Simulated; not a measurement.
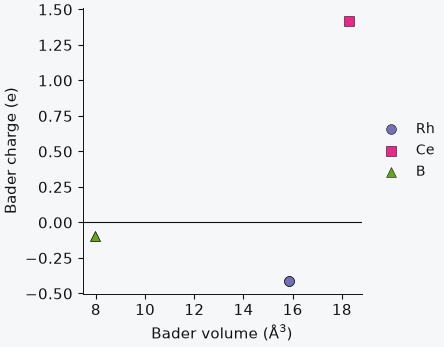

Bader charges of the atoms (positive: electrons lost), against the volumes of their basins.

System: CeB$_{2}$Rh$_{3}$, space group P6/mmm, 6 atoms in the cell, a database entry, rescaled.

```xyz
6
Lattice="5.5203 0.0000 0.0000 -2.7602 4.7807 0.0000 0.0000 0.0000 3.0970" Properties=species:S:1:pos:R:3 pbc="T T T"
B    -0.0003    3.1873    0.0000
B     2.7599    1.5934    0.0000
Rh    2.7602    0.0000    1.5485
Rh    1.3801    2.3904    1.5485
Rh   -1.3801    2.3904    1.5485
Ce    0.0000    0.0000    0.0000
```

Level of theory: DFT with PBE, PAW plane waves, Ueff = 5.72 eV on Ce f; Ueff = 0.62 eV on Rh d, spin-polarised, 5×5×8 k mesh, 420 eV cutoff, Methfessel-Paxton smearing of 0.099 eV.

### Which way does charge flow, and how much?

The Bader charges are Ce +1.42 e, B −0.10 e and Rh −0.41 e. Summed over the cell, Ce gives up most (1.4 e) and Rh takes most (1.2 e).

### Which atoms take the most room?

Ce has the largest basins, 18.3 Å³ on average, and B the smallest, 8.0 Å³.

The run may have settled in a state above the lowest, so this need not be the ground state.

Run time: the run behind this (6 atoms in its input) took 3.6 min on one thread (processor not recorded). The program was a development build.
